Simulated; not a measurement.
**C2H5NSi: one molecule under many settings**

How do the results and run time of C2H5NSi respond when the settings are drawn wide?

Computed with an electronic-structure code, Gaussian basis. Level: the settings change from run to run.

**1. The geometry**

The geometry comes from an earlier relaxation with PBE0-D4 in a triple-zeta def2 set; it is a stationary point, not always the lowest conformer.

9 atoms, charge 0, spin multiplicity 1.

Atoms are counted from 1 here; the program's logs count them from 0.

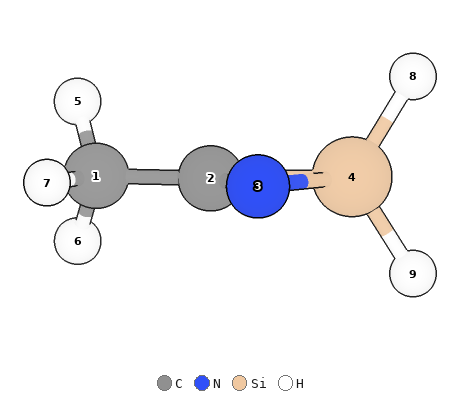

The geometry (carbon grey, nitrogen blue, silicon light orange, hydrogen white); atoms are numbered from 1 in the order of the file.

**2. PBE0/def2-mTZVPP**

Set apart from the defaults: coordinates scaled by 1.05, D4 dispersion, the search for lower states set to light.

The input, in.yaml:

```yaml
crystal:
  periodic: [false, false, false]
  atoms:
    - {symbol: C, position_ang: [0.002252, 1.185454, -1.050528]}
    - {symbol: C, position_ang: [0.221003, 0.038699, -0.029270]}
    - {symbol: N, position_ang: [1.338379, -0.485672, 0.491353]}
    - {symbol: Si, position_ang: [-0.191413, -1.345088, 1.166739]}
    - {symbol: H, position_ang: [-0.565652, 0.788870, -1.965156]}
    - {symbol: H, position_ang: [-0.648262, 2.006011, -0.581809]}
    - {symbol: H, position_ang: [1.007755, 1.627965, -1.380239]}
    - {symbol: H, position_ang: [-0.484069, -2.791827, 0.689115]}
    - {symbol: H, position_ang: [-0.587172, -1.073130, 2.641944]}
basis:
  gaussian: {orbitals: def2-mTZVPP}
hamiltonian: {xc: {name: PBE0}, dispersion: d4}
scf: {lower_state_search: light}
output: {forces: true}
```

Started as:

```
> dft run in.yaml --threads 2 --pin off --events-out ev --progress --plain --max-ram 4352MiB
```

Log, shortened:

```text
Functional definition: PBE0
  name "PBE0"
  cite "Adamo & Barone, J. Chem. Phys. 110, 6158 (1999) doi:10.1063/1.478522"
  cite "Perdew, Burke & Ernzerhof, Phys. Rev. Lett. 77, 3865 (1996) doi:10.1103/PhysRevLett.77.3865"
  parent pbe
[...]
1061 factors; integrals over basis functions are off by at most 1.0e-3 eV
[...]
mean field -11514.64864330 eV, -423.1555327321 hartree, gradient 7.0e-5 eV, S^2 0.000000; 0 other end points of the search recorded, 0 dependent functions left out
[...]
reference -11514.64867262 eV, -423.1555338096 hartree; 19, 19 occupied and 95, 95 virtual orbitals, 1061 factors
Total energy: -11514.78405154 eV, -423.1605088931 hartree
Atom 0 at     0.002252     1.185454    -1.050528 Å, force    -0.024661    -0.132091     0.111721 eV/Å
Atom 1 at     0.221003     0.038699    -0.029270 Å, force     2.074819    -1.142403     1.114632 eV/Å
Atom 2 at     1.338379    -0.485672     0.491353 Å, force    -3.637684     0.891280    -0.976465 eV/Å
Atom 3 at    -0.191413    -1.345088     1.166739 Å, force     0.680350     0.794212    -0.662893 eV/Å
Atom 4 at    -0.565652     0.788870    -1.965156 Å, force     0.815920     0.490259     1.302350 eV/Å
Atom 5 at    -0.648262     2.006011    -0.581809 Å, force     0.929803    -1.177526    -0.592695 eV/Å
Atom 6 at     1.007755     1.627965    -1.380239 Å, force    -1.386355    -0.667646     0.505253 eV/Å
Atom 7 at    -0.484069    -2.791827     0.689115 Å, force     0.234844     1.125338     0.341454 eV/Å
Atom 8 at    -0.587172    -1.073130     2.641944 Å, force     0.312964    -0.181423    -1.143358 eV/Å
Dipole moment:    -0.438669     0.092692    -0.105081 e Å
```

It took 2.5 s on 2 threads of Arm Neoverse V1, shared host.

Largest force 3.870 eV/Å, dipole 2.21 D.

**3. B3LYP5/ANO-RCC-VTZP**

The input, in.yaml:

```yaml
crystal:
  periodic: [false, false, false]
  atoms:
    - {symbol: C, position_ang: [0.002145, 1.129003, -1.000503]}
    - {symbol: C, position_ang: [0.210479, 0.036856, -0.027876]}
    - {symbol: N, position_ang: [1.274647, -0.462545, 0.467955]}
    - {symbol: Si, position_ang: [-0.182298, -1.281036, 1.111180]}
    - {symbol: H, position_ang: [-0.538716, 0.751304, -1.871577]}
    - {symbol: H, position_ang: [-0.617393, 1.910486, -0.554103]}
    - {symbol: H, position_ang: [0.959767, 1.550443, -1.314513]}
    - {symbol: H, position_ang: [-0.461018, -2.658883, 0.656300]}
    - {symbol: H, position_ang: [-0.559211, -1.022029, 2.516137]}
basis:
  gaussian: {orbitals: ANO-RCC-VTZP}
hamiltonian: {xc: {name: B3LYP5}}
```

Same command.

Log, shortened:

```text
Functional definition: B3LYP5
  name "B3LYP5"
  cite "Stephens, Devlin, Chabalowski & Frisch, J. Phys. Chem. 98, 11623 (1994) doi:10.1021/j100096a001"
  cite "Becke, Phys. Rev. A 38, 3098 (1988) doi:10.1103/PhysRevA.38.3098"
  cite "Lee, Yang & Parr, Phys. Rev. B 37, 785 (1988) doi:10.1103/PhysRevB.37.785"
  cite "Vosko, Wilk & Nusair, Can. J. Phys. 58, 1200 (1980) doi:10.1139/p80-159"
[...]
1298 factors; their error is unknown
[...]
mean field -11538.54364510 eV, -424.0336578516 hartree, gradient 2.7e-5 eV, S^2 0.000000; 0 other end points of the search recorded, 0 dependent functions left out
reference -11538.54394579 eV, -424.0336689017 hartree; 19, 19 occupied and 175, 175 virtual orbitals, 1298 factors
Total energy: -11538.54394579 eV, -424.0336689017 hartree
Relativity: scalar
```

Wall time 6.5 s (2 threads of Arm Neoverse V1, shared host).

**4. wB97M-V/cc-pVTZ**

This run has multiplicity 3, atoms shaken by 0.03 Å, density fitting with def2-universal-jkfit.

The input, in.yaml:

```yaml
crystal:
  periodic: [false, false, false]
  atoms:
    - {symbol: C, position_ang: [0.015446, 1.075917, -1.011050]}
    - {symbol: C, position_ang: [0.290065, -0.005433, -0.003831]}
    - {symbol: N, position_ang: [1.245496, -0.498882, 0.482648]}
    - {symbol: Si, position_ang: [-0.164479, -1.307432, 1.082795]}
    - {symbol: H, position_ang: [-0.565191, 0.738687, -1.868690]}
    - {symbol: H, position_ang: [-0.629972, 1.906059, -0.564807]}
    - {symbol: H, position_ang: [0.952488, 1.509808, -1.345669]}
    - {symbol: H, position_ang: [-0.469455, -2.635753, 0.659575]}
    - {symbol: H, position_ang: [-0.561742, -1.036855, 2.504564]}
basis:
  gaussian: {orbitals: cc-pVTZ, fitting: {mean_field: def2-universal-jkfit}}
magnetization: {spin_polarized: true, initial_magnetization: 2}
hamiltonian: {xc: {name: wB97M-V}}
```

Launched as before.

Log, shortened:

```text
Functional definition: wB97M-V
  name "wB97M-V"
  cite "Mardirossian & Head-Gordon, J. Chem. Phys. 144, 214110 (2016) doi:10.1063/1.4952647"
  cite "Becke, J. Chem. Phys. 107, 8554 (1997) doi:10.1063/1.475007"
  cite "Vydrov & Van Voorhis, J. Chem. Phys. 133, 244103 (2010) doi:10.1063/1.3521275"
  # Of w^i u^j: cxij and so on, Table III.
[...]
  gx(w, u) = 1 - cx + cx01*u + cx10*w
  gss(w, u) = css00 + css04*u^4 + css10*w + css20*w^2 + css43*w^4*u^3
  gos(w, u) = cos00 + cos10*w + (cos20 + cos21*u)*w^2 + (cos60 + cos61*u)*w^6
[...]
      + integral(e_c_pw_mod_opposite_spin*gos(b97_w_opposite, b97_u_opposite)) + vv10(b, c)
445 factors; integrals over basis functions are off by at most 1.1e0 eV
445 factors; integrals over basis functions are off by at most 2.8e-6 eV
[...]
mean field -11516.60510176 eV, -423.2274312545 hartree, gradient 1.1e-5 eV, S^2 2.006265; 2 other end points of the search recorded, 0 dependent functions left out
reference -11516.60514893 eV, -423.2274329877 hartree; 20, 18 occupied and 174, 176 virtual orbitals, 445 factors
Total energy: -11516.60514893 eV, -423.2274329877 hartree
```

Wall time 29 s (2 threads of Arm Neoverse V1, shared host); peak memory 0.59 GiB.

⟨S²⟩ 2.006.

**5. r2SCAN/def2-SVPD**

Set apart from the defaults: charge -1, multiplicity 2, restricted open-shell orbitals, density fitting with def2-universal-jkfit.

The input, in.yaml:

```yaml
crystal:
  periodic: [false, false, false]
  atoms:
    - {symbol: C, position_ang: [0.002145, 1.129003, -1.000503]}
    - {symbol: C, position_ang: [0.210479, 0.036856, -0.027876]}
    - {symbol: N, position_ang: [1.274647, -0.462545, 0.467955]}
    - {symbol: Si, position_ang: [-0.182298, -1.281036, 1.111180]}
    - {symbol: H, position_ang: [-0.538716, 0.751304, -1.871577]}
    - {symbol: H, position_ang: [-0.617393, 1.910486, -0.554103]}
    - {symbol: H, position_ang: [0.959767, 1.550443, -1.314513]}
    - {symbol: H, position_ang: [-0.461018, -2.658883, 0.656300]}
    - {symbol: H, position_ang: [-0.559211, -1.022029, 2.516137]}
basis:
  gaussian: {orbitals: def2-SVPD, fitting: {mean_field: def2-universal-jkfit}}
total_charge: -1
magnetization: {spin_polarized: false, initial_magnetization: 1}
hamiltonian: {xc: {name: r2SCAN}}
output: {forces: true}
```

Launched as before.

Log, shortened:

```text
Functional definition: r2SCAN
  name "r2SCAN"
  cite "Furness, Kaplan, Ning, Perdew & Sun, J. Phys. Chem. Lett. 11, 8208 (2020) doi:10.1021/acs.jpclett.0c02405"
  cite "Furness, Kaplan, Ning, Perdew & Sun, J. Phys. Chem. Lett. 11, 9248 (2020) doi:10.1021/acs.jpclett.0c03077"
  parent r2scan
[...]
445 factors; integrals over basis functions are off by at most 3.5e-1 eV
[...]
mean field -11512.35670177 eV, -423.0713054345 hartree, gradient 4.9e-6 eV, S^2 0.750000; 22 other end points of the search recorded, 0 dependent functions left out
[...]
reference -11512.35672600 eV, -423.0713063248 hartree; 20, 19 occupied and 104, 105 virtual orbitals, 445 factors
Total energy: -11512.35672600 eV, -423.0713063248 hartree
Atom 0 at     0.002145     1.129003    -1.000503 Å, force     0.029826    -0.333698    -0.082375 eV/Å
Atom 1 at     0.210479     0.036856    -0.027876 Å, force    -2.133460     2.166354     0.323760 eV/Å
Atom 2 at     1.274647    -0.462545     0.467955 Å, force     2.757389    -0.959278     0.317067 eV/Å
Atom 3 at    -0.182298    -1.281036     1.111180 Å, force    -0.794533    -0.846984     0.083013 eV/Å
Atom 4 at    -0.538716     0.751304    -1.871577 Å, force    -0.332011    -0.007963    -0.768549 eV/Å
Atom 5 at    -0.617393     1.910486    -0.554103 Å, force    -0.060977     0.136790    -0.008121 eV/Å
Atom 6 at     0.959767     1.550443    -1.314513 Å, force     0.455242     0.247365    -0.244653 eV/Å
Atom 7 at    -0.461018    -2.658883     0.656300 Å, force     0.139014    -0.404862     0.041585 eV/Å
Atom 8 at    -0.559211    -1.022029     2.516137 Å, force    -0.060490     0.002276     0.338274 eV/Å
Dipole moment:    -0.301787     0.338537    -0.060237 e Å
```

Run time: 69 s. Hardware: 2 threads of Arm Neoverse V1, shared host.

Largest force 3.058 eV/Å.

**6. wB97/def2-TZVPD**

Options: unrestricted orbitals, coordinates scaled by 1.25.

The input, in.yaml:

```yaml
crystal:
  periodic: [false, false, false]
  atoms:
    - {symbol: C, position_ang: [0.002681, 1.411254, -1.250628]}
    - {symbol: C, position_ang: [0.263099, 0.046071, -0.034845]}
    - {symbol: N, position_ang: [1.593308, -0.578181, 0.584944]}
    - {symbol: Si, position_ang: [-0.227873, -1.601295, 1.388975]}
    - {symbol: H, position_ang: [-0.673395, 0.939130, -2.339471]}
    - {symbol: H, position_ang: [-0.771741, 2.388108, -0.692629]}
    - {symbol: H, position_ang: [1.199708, 1.938053, -1.643141]}
    - {symbol: H, position_ang: [-0.576273, -3.323603, 0.820375]}
    - {symbol: H, position_ang: [-0.699014, -1.277536, 3.145171]}
basis:
  gaussian: {orbitals: def2-TZVPD}
magnetization: {spin_polarized: true, initial_magnetization: 0}
hamiltonian: {xc: {name: wB97}}
```

Launched as before.

Log, shortened:

```text
Functional definition: wB97
  name "wB97"
  cite "Chai & Head-Gordon, J. Chem. Phys. 128, 084106 (2008) doi:10.1063/1.2834918"
  cite "Becke, J. Chem. Phys. 107, 8554 (1997) doi:10.1063/1.475007"
[...]
  # The coefficients of nought are those of the uniform gas.
[...]
      + integral(e_c_pw_opposite_spin*poly(b97_u_opposite, 1, cos1, cos2, cos3, cos4))
1057 factors; their error is unknown
509 factors; integrals over basis functions are off by at most 2.5e-5 eV
[...]
mean field -11512.60145098 eV, -423.0802998020 hartree, gradient 7.3e-6 eV, S^2 0.040564; 7 other end points of the search recorded, 0 dependent functions left out
reference -11512.60143763 eV, -423.0802993114 hartree; 19, 19 occupied and 180, 180 virtual orbitals, 1057 factors
Total energy: -11512.60143763 eV, -423.0802993114 hartree
```

It took 78 s on 2 threads of Arm Neoverse V1, shared host; peak memory 0.74 GiB.

⟨S²⟩ 0.041.

[end of part 1 of 2]
